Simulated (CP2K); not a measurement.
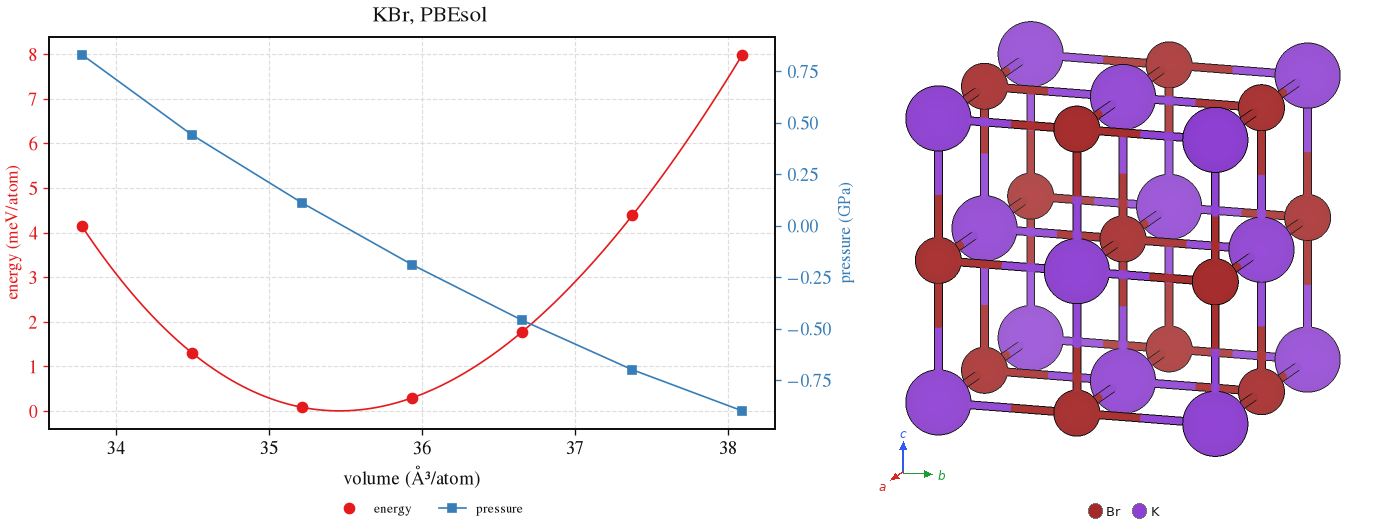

Plotted: energy and pressure against volume for KBr, space group Fm-3m (No. 225). The conventional cell is drawn beside the plot.

Cell as given: a = 4.667 Å, b = 4.667 Å, c = 4.667 Å, α = 60.00°, β = 60.00°, γ = 60.00°; 2 atoms.

Method: DFT in Gaussian orbitals with a plane-wave density, no spin polarisation; energies at scaled volumes of the given cell, shape and fractions fixed, counted from the fit's minimum, third-order Birch-Murnaghan fit (CP2K 2026.2). Level: PBEsol.

- k mesh: 7×7×7
- occupations: Fermi–Dirac
- smearing width: 0.01 eV
- potentials: GTH PBE with UZH TZVP basis
- density cutoff: 6123 eV
- program settings: ngrids 4, basis sets Br TZVP-MOLOPT-PBE-GTH-q7, basis sets K TZVP-MOLOPT-PBE-GTH-q9, cutoff ry 450 Ry, rel cutoff ry 60 Ry

Tabulate the plotted points.

| volume (Å³/atom) | energy (meV/atom) | pressure (GPa) |
| --- | --- | --- |
| 33.78 | 4.14 | 0.83 |
| 34.50 | 1.30 | 0.44 |
| 35.22 | 0.08 | 0.11 |
| 35.94 | 0.29 | −0.19 |
| 36.66 | 1.77 | −0.46 |
| 37.37 | 4.39 | −0.70 |
| 38.09 | 7.99 | −0.90 |

The PBEsol equation of state behind this (2 atoms in its input) took 1.7 min (wall time) on 2 threads of Intel Xeon 6975P-C (Granite Rapids). The host was shared with other jobs, which can slow a run.
